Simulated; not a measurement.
**AlMgNH3: single-point calculation**

- system: AlMgNH3, multiplicity 2
- method: UKS PBE0-D4/def2-TZVPP

The geometry comes from this level: PBE0-D4/def2-TZVP.

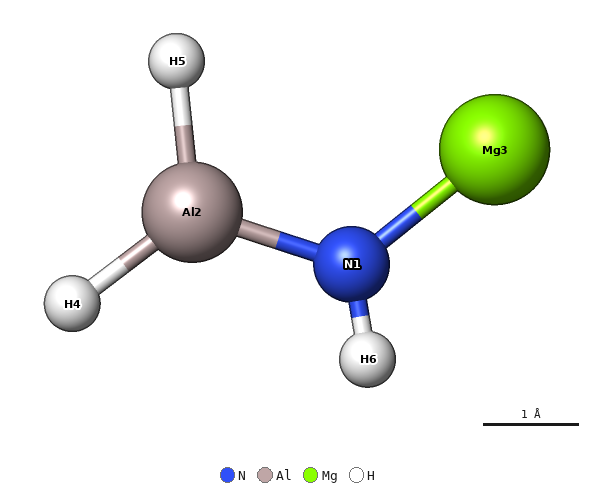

*The structure (ball-and-stick view, seen on its broad side; atoms are numbered from 1 in the order of the input). Sticks mark near contacts.*

Input file
```yaml
crystal:
  periodic: [false, false, false]
  atoms:
    - {symbol: N, position_ang: [0.426104, -0.089992, 0.560597]}
    - {symbol: Al, position_ang: [-0.694486, 0.470870, -0.683300]}
    - {symbol: Mg, position_ang: [1.251065, -1.837215, 0.530732]}
    - {symbol: H, position_ang: [-1.391684, 1.898844, -0.692392]}
    - {symbol: H, position_ang: [-0.968461, -0.596594, -1.839486]}
    - {symbol: H, position_ang: [0.640146, 0.545230, 1.321323]}
basis:
  gaussian: {orbitals: def2-TZVPP}
magnetization: {spin_polarized: true, initial_magnetization: 1}
hamiltonian: {xc: pbe0, dispersion: d4}
output: {orbitals: {seedname: orbitals}}
```

Command:
```bash
dft run in.yaml --threads 2 --pin off --events-out ev --progress --plain --max-ram 4352MiB
```

Output
```
Functional definition: PBE0
  name "PBE0"
  cite "Adamo & Barone, J. Chem. Phys. 110, 6158 (1999) doi:10.1063/1.478522"
  cite "Perdew, Burke & Ernzerhof, Phys. Rev. Lett. 77, 3865 (1996) doi:10.1103/PhysRevLett.77.3865"
  parent pbe
  parameter a = 0.25
  parameter kappa = 0.804
  parameter beta = 0.06672455060314922
  exchange = (1 - a)*pbe_x(kappa = kappa, mu = beta*pi^2/3) + a*exact_x
  correlation = pbe_c(beta = beta)
920 factors; their error is unknown
mean field evaluation 1: about -13561.9373 eV, gradient 5.2e1 eV
mean field evaluation 2: about -13484.0959 eV, gradient 1.0e2 eV
mean field evaluation 4: about -13573.3915 eV, gradient 4.0e0 eV
mean field evaluation 8: about -13573.4751 eV, gradient 9.2e-2 eV
mean field evaluation 16: about -13573.5095 eV, gradient 9.5e-5 eV
mean field -13573.50950837 eV, -498.8172739775 hartree, gradient 5.1e-5 eV, S^2 0.750959; 0 other end points of the search recorded, 0 dependent functions left out
reference -13573.50954592 eV, -498.8172753573 hartree; 18, 17 occupied and 129, 130 virtual orbitals, 920 factors
Total energy: -13573.61871590 eV, -498.8212872800 hartree
```

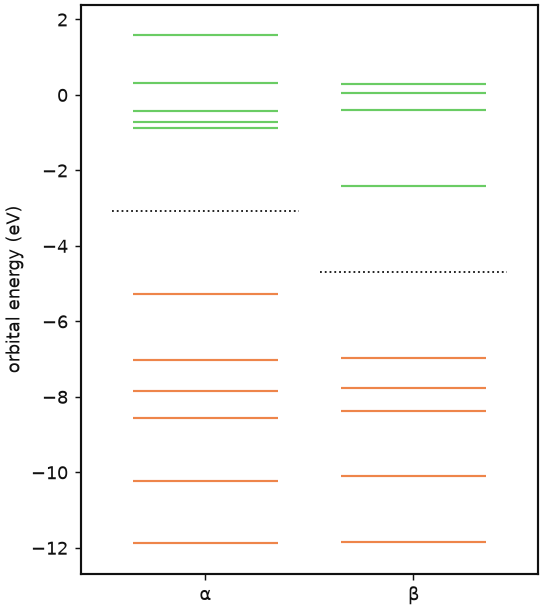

*Orbital energies near the frontier for α and β spins; the dotted line parts filled from empty levels, and levels within 0.02 eV of each other stand side by side.*

α: highest filled −5.28 eV, lowest empty −0.88 eV, 4.40 eV apart; β: highest filled −6.97 eV, lowest empty −2.41 eV, 4.56 eV apart.

Results in brief

```csv
quantity,value
outcome,converged
total energy,−13573.6187 eV
mean-field energy,−13573.5095 eV
dispersion energy,−0.1092 eV
⟨S²⟩,0.751
SCF solution under orbital rotations,stable
HOMO (either spin),−5.28 eV
LUMO (either spin),−2.41 eV
hardware,"2 threads of Arm Neoverse V1, 23 GiB of memory available, shared host"
wall time,3.6 s (CPU time 7 s)
peak memory,0.36 GiB
```
